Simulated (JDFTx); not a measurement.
```xyz
4
Lattice="2.5221 0.0000 0.0000 -1.2611 2.1842 0.0000 0.0000 0.0000 4.1186" Properties=species:S:1:pos:R:3 pbc="T T T"
C     1.2611    0.7281    3.8612
C     0.0000    1.4561    1.8019
C     1.2611    0.7281    2.3167
C     0.0000    1.4561    0.2574
```

Space group P6₃/mmc.

The calculation used JDFTx, Kohn-Sham DFT of a periodic cell, PBEsol, PseudoDojo-SR-PBEsol-0.4.1-standard.

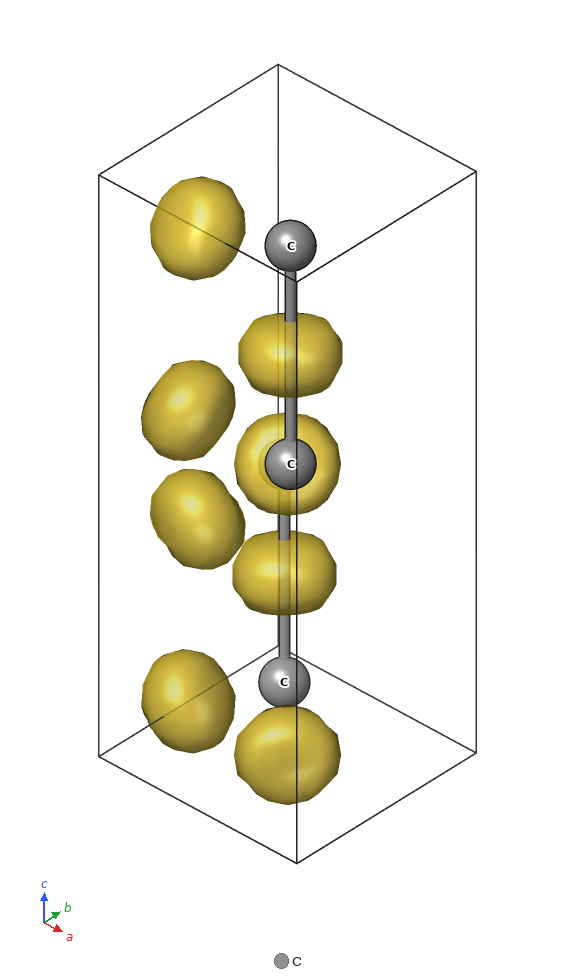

C. Isosurface of the ELF at 0.85 (yellow), seen at an oblique angle. Core shells and regions of very low density are left out. Sticks mark near contacts.

### Describe the localisation domains.

At this value the surface marks out eight regions between bonded C–C atoms (shared pairs), counted in one cell of 4 atoms. Any copies at cell faces, edges or corners count once.

Values along the shortest contacts:
C–C (1.54 Å): the ELF peaks at about 0.95 between the atoms (a covalent bond).

The PBEsol single point behind this (4 atoms in its input) took 82 s of wall time on one thread of Arm Neoverse V1. The command was `jdftx -c 1 -i C.in -o C.out`. The host was shared, so the time is rough.
